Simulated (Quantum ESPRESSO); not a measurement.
# The crystal structure of AgBr

AgBr (space group Fm3̄m, No. 225); a = 5.818 Å. This is the relaxed structure, by PBE in Quantum ESPRESSO.

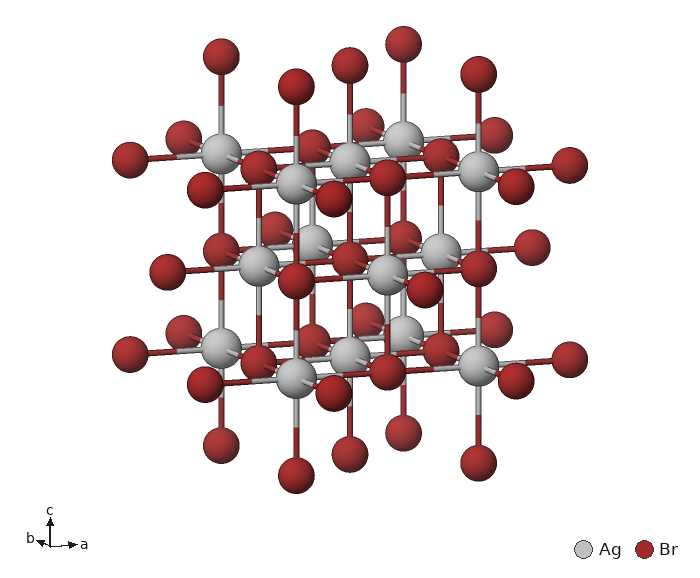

Atoms beyond the cell are drawn where they complete the neighbours of those inside.

Each Ag has six Br neighbours, 2.91 Å away, at the corners of a regular octahedron. The AgBr₆ octahedra share edges and corners with one another. Each Br is bound to six Ag. Taken together, the bonds run through the whole crystal in three dimensions.

The conventional cell holds 4 formula units in 196.9 Å³, which makes a density of 6.33 g/cm³.

The run (Quantum ESPRESSO's pw.x, cell relaxation, PBE, AgBr, 2 atoms, k-mesh 8×8×8, cutoff 612.3 eV) took 28 s on 4 MPI ranks of Intel Xeon at 2.30GHz, shared host.

[This study's Quantum ESPRESSO runs used version 7.5.]
